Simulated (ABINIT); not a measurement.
# Infrared lines of RbCl

RbCl (space group Fm3̄m, No. 225), a = 6.378 Å. Zone-centre modes computed with LDA in ABINIT, at the computed lattice constants. Each line is drawn with a width of 4 cm⁻¹, chosen for the plot; the lines are those of transverse modes, and the longitudinal ones of polar modes lie higher.

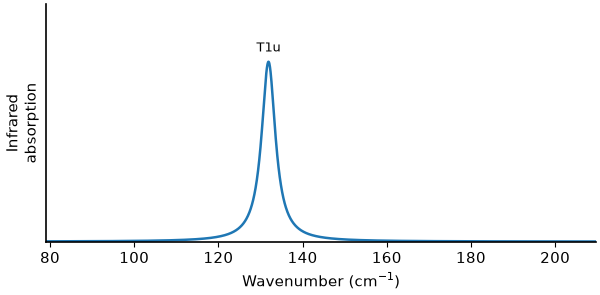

With two atoms in the primitive cell there are 3 optical modes. The two transverse ones lie at 131.9 cm⁻¹; the longitudinal one is lifted by its electric field. The vibrations raise the dielectric constant from 2.52 (electrons alone) to 4.85. By the Lyddane–Sachs–Teller relation the longitudinal partner of the single infrared mode then lies at 183 cm⁻¹.

Wall times in the study that this comes from, which may hold more runs than are used here (ABINIT, LDA, RbCl, 2 atoms, k-mesh 4×4×4, cutoff 24 Ha), on shared hosts:

| run | hardware | wall time |
| --- | --- | --- |
| single point | 2 MPI ranks of Intel Xeon at 2.70GHz | 12 s |
| zone-centre linear response | 2 MPI ranks of Intel Xeon at 2.70GHz | 4.5 min |
| zone-centre analysis | 1 thread of Intel Xeon at 2.70GHz | 0.85 s |

Each time is that of one step. Some steps read the files of earlier runs, which need not all be listed here.
